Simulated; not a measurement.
# Charge states of F_i in CsAlF₄

An F interstitial, placed in a void with 9 neighbours (F_i) in CsAlF₄ (P6̄2m), in a supercell of 72 atoms, by LDA, at geometries from PBEsol. Formation energies are given with chemical potentials of the pure elements. For F this is the F-rich limit, where the defect costs the least; other conditions shift all charge states alike. The solid line is the lowest formation energy, dotted lines continue each charge state, and the slope is the charge.

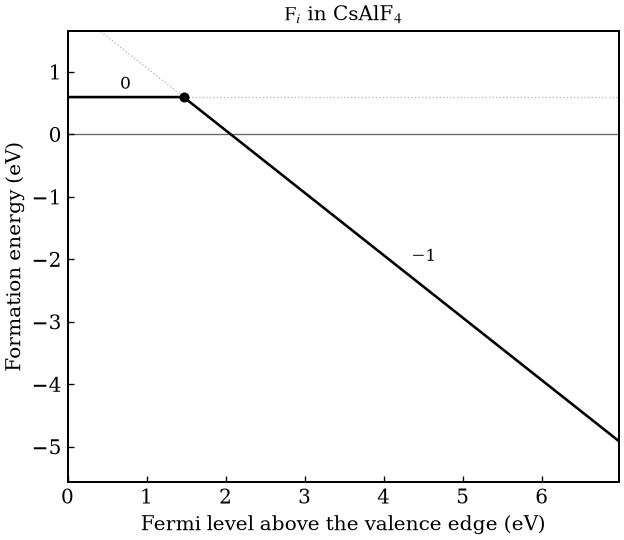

From the valence edge to the conduction edge the lowest charge state goes 0 → −1. The transition level is ε(0/−1) = 1.47 eV above the valence edge. The formation energy is negative above about 2.1 eV; the crystal would take up the defect until the Fermi level leaves that range.

```
charge state  formation energy at the valence edge (eV)  at the conduction edge (eV)
           0                                       0.60                         0.60
          −1                                       2.06                        −4.91
```

Charge states from +1 to −1 were run. In charge state +1 carriers would sit in a band of the host, so it is left out. Only this site was run; in some charge states another one may be lower. Charged states carry corrections for the periodic images and the potential's zero, of up to 0.16 eV. LDA gives a gap of 6.98 eV, probably less than the measured one, and it can misplace deep levels by an eV or more. The host's structure is taken as given; whether CsAlF₄ has it at room conditions isn't tested.

Unless a measurement is named, the values are calculated.

Wall times in the study that this comes from, which may hold more runs than are used here, all on 4 threads of Arm Neoverse V2, shared host:

| run | level | formula | atoms | charge | k-mesh | cutoff | wall time |
| --- | --- | --- | --- | --- | --- | --- | --- |
| SCF | LDA | Cs12Al12F49 | 73 | -1 | 1×1×1 | 420 eV | 26 s |
| SCF | LDA, spin-polarised | Cs12Al12F49 | 73 | 0 | 1×1×1 | 420 eV | 72 s |
| SCF | LDA | Cs12Al12F49 | 73 | +1 | 1×1×1 | 420 eV | 57 s |
| SCF and bands | LDA | CsAlF4 | 18 | 0 | 1×1×4 | 420 eV | 2.5 min |
| place-levels (post-processing) | LDA | Cs12Al12F49 | 73 | 0 | – | – | 0.16 s |

Each time is that of one step. Some steps read the files of earlier runs, which need not all be listed here.
